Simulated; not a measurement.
## Cu: single-point calculation

- system: Cu (I4/mmm, 1 atom in the cell)
- method: DFT PBEsol, scalar-relativistic, plane waves, PAW, PAW set soft_1, no spin polarisation

The structure derives from an entry of the Crystallography Open Database. Figures and captions count atoms from 1; the log counts them from 0 in places.

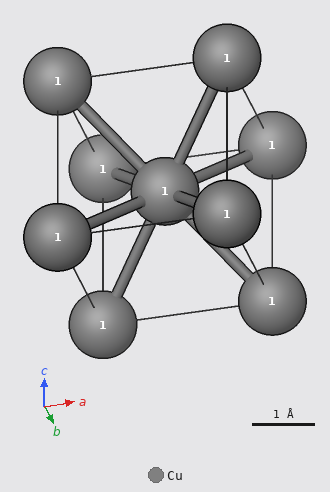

Fig. 1: The structure as given in the input (ball-and-stick view of the cell 2 times as large as that of the calculation, set on its symmetry axes, seen at an oblique angle; atoms are numbered from 1 in the order of the input).

### Input
```yaml
crystal:
  lattice:
    - [0.0, 2.0261666686, 1.4878141847]
    - [2.0261666686, 0.0, 1.4878141847]
    - [2.0261666686, 2.0261666686, 0.0]
  atoms:
    - { symbol: Cu, position: [0.0, 0.0, 0.0] }
basis:
  ecutwfc: 520.0
kpoints:
  mp_grid: { grid: [24, 24, 24] }
hamiltonian:
  xc: pbesol
  pseudopotentials: { kind: paw, paw: { folder: soft_1 } }
scf:
  occupations: { method: gaussian, width: 0.15 }
output:
  forces: true
  stress: true
  eigenvalues: true
  write_density: true
  write_potential: true
  elf: true
  volumetric_format: npy
```

Run on 1 thread of Arm Neoverse N1, 98 GiB of memory available, shared host.

Launch command:
```bash
dft run input.yaml --threads 1 --pin off --max-ram 2048MiB --backend cpu --events-out ev --progress --plain --runs-dir out
```

### What the program printed
```
Warning: [file] the record states the generating functional pbe (its physics header spells it `PBE`), which answers neither for hamiltonian.xc's functional nor for the pbesol family's — results may be inconsistent (PPs are generated against a specific XC)
Engine: dft, aarch64-unknown-linux-gnu
Pseudopotentials: kind: paw
Pseudopotential: Cu, paw, valence charge 19, recommended cutoff 420 eV (normal), [file]
Functional definition: PBEsol
  exchange = pbesol_x
  correlation = pbesol_c
Crystal: 1 atoms, lattice volume = 12.216 Å³
Basis set: ecut = 520 eV, 337 PW (Γ), exchange–correlation on 40×40×48 points (8 copies of the dense FFT grid, shifted against one another)
Bands: 14, of which v1, the nominal top of the filled ones, is band 10 counted from 1 (9 counted from 0)
Symmetry: 16 space group operations
Space group: I4/mmm (ITA 139), of the structure as read, at distance tolerance 2.3e-5 Å
k-points: 1063 of 13824
Non-local potential: Cu, projectors of the file, l = 0: 3, l = 1: 2, l = 2: 3, l = 3: 1
PAW form: soft (Blöchl's): semilocal exchange-correlation on the pseudo side does not see the compensation charge
PAW frozen core: Cu, regenerated for the run's functional, and the local potential with it (the file was generated under x = pbe(κ = 0.804, μ = 0.2195149727645171), c = pbe(β = 0.06672455060314922))
PAW one-centre angular grid: Cu, 590 points (default); XC on 64 Gauss nodes
Initial density: superposition of atomic densities (chi_scale 0.1, normalization cell)
Initial wavefunctions: pseudopotential atomic-orbital guess
Functional: x = pbesol(κ = 0.804, μ = 0.12345679012345678), c = pbesol(β = 0.046)
SCF iter   1: F=—  HF=-6589.781156 eV  |F-HF|=—  |Δ(HF+E_count)|=         —  Δρ=2.83e-1  dr2=5.86e0  ethr=3.10e-3  ⟨swp⟩=4.9  Hψ=74402  notcnv=0
preconditioner: auto → none  [metal: Δε(μ)=0.018 eV  Ē_g=15.545 eV  σ=0.150 eV  W_gap=0.07  n_scr=0 (ndim 8)  ℏωp=35.2 eV  f_vac=0.000  D(μ)=0.44/eV (n_scr^D=0)]
SCF iter   2: F=—  HF=-6588.734271 eV  |F-HF|=—  |Δ(HF+E_count)|=    1.05e0  Δρ=3.21e-2  dr2=9.70e-2  ethr=3.10e-3  ⟨swp⟩=2.6  Hψ=36191  notcnv=0  defer=369
SCF iter   3: F=—  HF=-6588.718738 eV  |F-HF|=—  |Δ(HF+E_count)|=   1.55e-2  Δρ=1.72e-2  dr2=2.55e-2  ethr=5.10e-4  ⟨swp⟩=1.0  Hψ=20266  notcnv=0  defer=365
SCF iter   4: F=—  HF=-6588.715954 eV  |F-HF|=—  |Δ(HF+E_count)|=   2.78e-3  Δρ=8.68e-4  dr2=3.81e-5  ethr=1.34e-4  ⟨swp⟩=1.0  Hψ=14501  notcnv=0  defer=365
SCF iter   5: F=—  HF=-6588.715995 eV  |F-HF|=—  |Δ(HF+E_count)|=   4.19e-5  Δρ=1.00e-4  dr2=2.07e-7  ethr=2.00e-7  ⟨swp⟩=2.0  Hψ=20372  notcnv=0  defer=365
SCF iter   6: F=—  HF=-6588.715997 eV  |F-HF|=—  |Δ(HF+E_count)|=   1.40e-6  Δρ=2.36e-5  dr2=5.54e-8  ethr=5.26e-10  ⟨swp⟩=10.1  Hψ=118145  notcnv=0
SCF iter   7: F=-6588.715997 eV  HF=-6588.715997 eV  |F-HF|=6.00e-11  |Δ(HF+E_count)|=   2.44e-8  Δρ=5.57e-7  dr2=1.42e-11  ethr=2.92e-10  ⟨swp⟩=6.5  Hψ=67921  notcnv=0
SCF 1 converged in 7 iterations: F = -6588.715997 eV  dr2 = 1.42e-11
  greatest PAW one-centre occupation: 1.000 electrons in one spin orbital (limit 2), on the Cu atom at site 0 (counted from 0), in its partial waves of l = 0
```

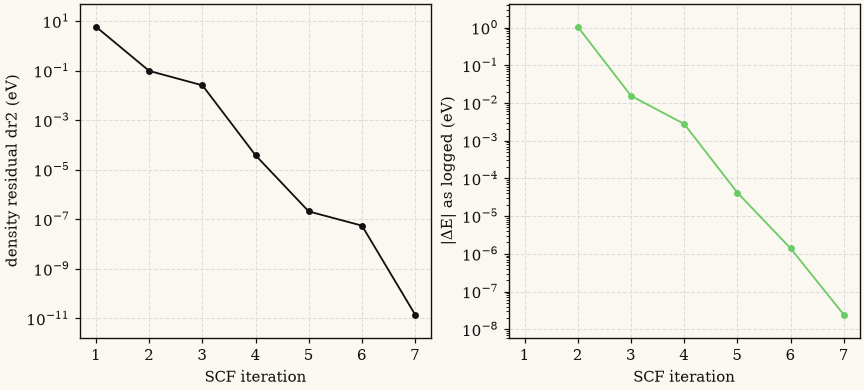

Fig. 2: Convergence of the self-consistent field: density residual dr2 and size of the energy change against the SCF iteration. The residual falls at every step.

```
SCF converged after 7 iterations
Free energy (F): -6588.715997 eV
Harris-Foulkes:  -6588.715997 eV  (|F-HF|=6.00e-11)
Internal energy: -6588.711439 eV  (E = F + TS)
E sigma→0 (E₀):  -6588.713718 eV
Entropy (-TS):   -0.004558 eV (-4.558 meV/atom)
Fermi energy:    15.452695 eV
--- Per-component energies (eV) ---
  E_band       = -380.860260
  E_kinetic    = 261.073375
  E_local      = -4565.405658  (includes V_loc(G=0)·N_el)
  E_nonlocal   = 892.448680
  E_hartree    = 1930.169561
  E_xc         = -68.288838
  E_vxc        = -88.499836  (∫ρ·V_xc dr)
  E_paw        = -1779.221435  (= ΣΔE_a)
  E_vpaw       = -740.815967  (= ΣTr[D̂ρ^β])
  E_aug_tail   = 0.000338  (compensation charges beyond the density's cutoff)
  E_ewald      = -3259.693664
  E_core_change = 0.206203  (= ΣΔE_core)
  E_smearing   = -0.004558  (= −TS)
  E_closure    = 0.000000  (closes the sum)
  Σ components = -6588.715997   (vs F -6588.715997, Δ=0.00e0)
--- Forces (eV/Å), atoms counted from 1 ---
  atom   1  Cu    -0.00000000     0.00000000    -0.00000000
  max |Σ_I F_I| component: 2.47e-32 eV/Å
--- Stress (GPa, compression-positive) ---
      -10.320094       0.000000       0.000000
        0.000000     -10.320094       0.000000
        0.000000       0.000000      -9.666842
  P = ⅓ Tr σ = -10.1023 GPa (-101.023 kbar)
--- Band table (eV; the first three rows and the last of 1063) ---
  k-point 0: bands = ["-96.7161", "-54.1859", "-54.1859", "-54.1836", "6.2903", "12.4400", "12.4400", "12.5745", "13.3890", "13.5289", "39.6824", "40.3528", "40.3528", "42.3548"]
  k-point 1: bands = ["-96.7159", "-54.1870", "-54.1864", "-54.1841", "6.3548", "12.4402", "12.4454", "12.5821", "13.3809", "13.5251", "39.0173", "39.9445", "40.1354", "41.7321"]
  k-point 2: bands = ["-96.7152", "-54.1916", "-54.1882", "-54.1844", "6.5472", "12.4389", "12.4393", "12.6273", "13.3572", "13.5168", "37.1209", "39.3198", "39.6129", "41.1234"]
  k-point 1062: bands = ["-96.6920", "-54.2636", "-54.2582", "-54.2582", "11.0016", "11.0428", "13.9752", "14.0112", "14.0112", "22.5300", "23.8907", "23.8907", "28.2465", "29.1685"]
```

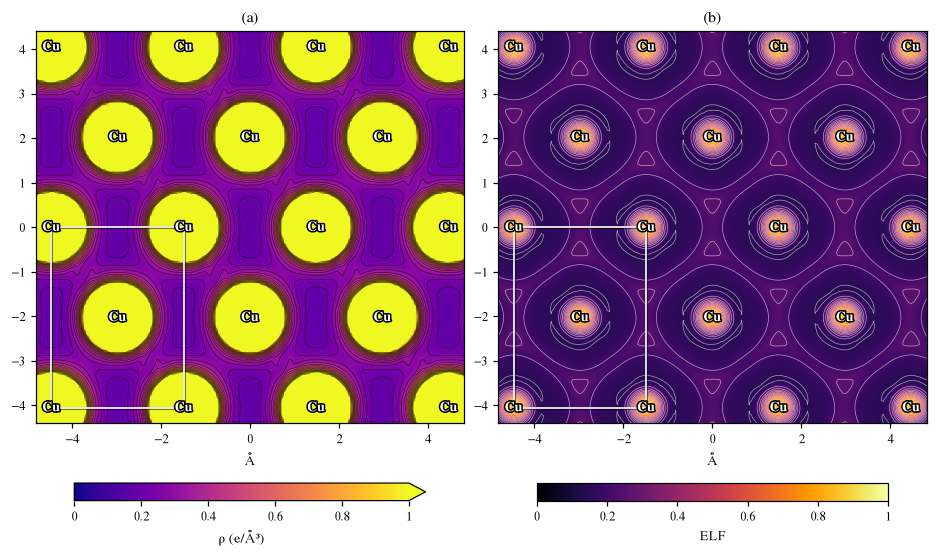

Fig. 3: (a) valence electron density; (b) ELF on the (110) plane of the conventional cell. Cu–Cu (2.51 Å): the density is about 0.28 e/Å³ at the midpoint; the ELF is about 0.20 at the midpoint (no shared electron pair). Away from the nuclei the density in this plane falls to 0.17 e/Å³ at its lowest. The strong features right at Cu lie inside the PAW spheres (semicore, d or f shells) and say nothing about bonding. The fields are those of the smooth PAW valence density.

### Results in brief

| quantity | value |
| --- | --- |
| outcome | converged |
| space group (tolerance 0.01 Å) | I4/mmm (139) |
| electrons treated | 19 |
| free energy | −6588.7160 eV |
| Fermi energy | 15.453 eV |
| gap on the k-point mesh | none (metallic) |
| pressure | −10.10 GPa |
| largest force (length of the vector) | under 0.001 eV/Å |
| wall time | 37 s |
| peak memory | 0.47 GiB |

### Remarks

Warnings of the run: the PAW datasets were made with another functional. The cell is under a tension of 10.1 GPa at this level, so it is not at its equilibrium volume.
